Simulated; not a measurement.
# Ta on the Ga site in GaP: how the atoms around it move

Ta on the Ga site in GaP, a crystal with space group F4̄3m: neutral, in a supercell of 54 atoms. The atoms were relaxed with r²SCAN.

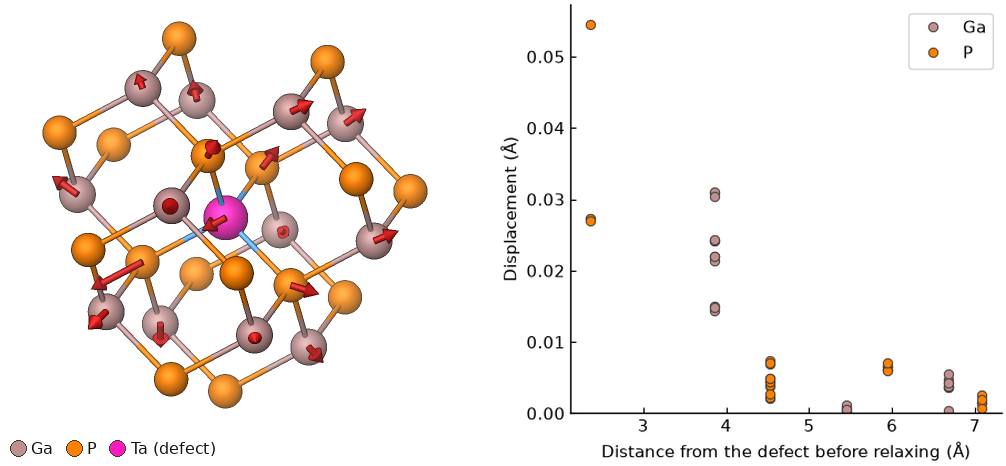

Left: the surroundings of the defect before relaxing, with arrows 27 times as long as the displacements. Right: how far each other atom moves.

The nearest neighbours of the Ta atom are four P. Their distance from it grows from 2.36 to 2.39 Å on average. The largest displacement of another atom is 0.05 Å; beyond 5.8 Å, half the shortest distance between a defect and its periodic image, no atom moves by more than 0.01 Å.

Measured cost: 16 min on 4 threads of Intel Xeon Platinum 8259CL at 2.50GHz (Skylake/Cascade Lake), shared host (relaxation of atoms, r2SCAN, TaGa26P27, 54 atoms, k-mesh 2×2×2, cutoff 500 eV).
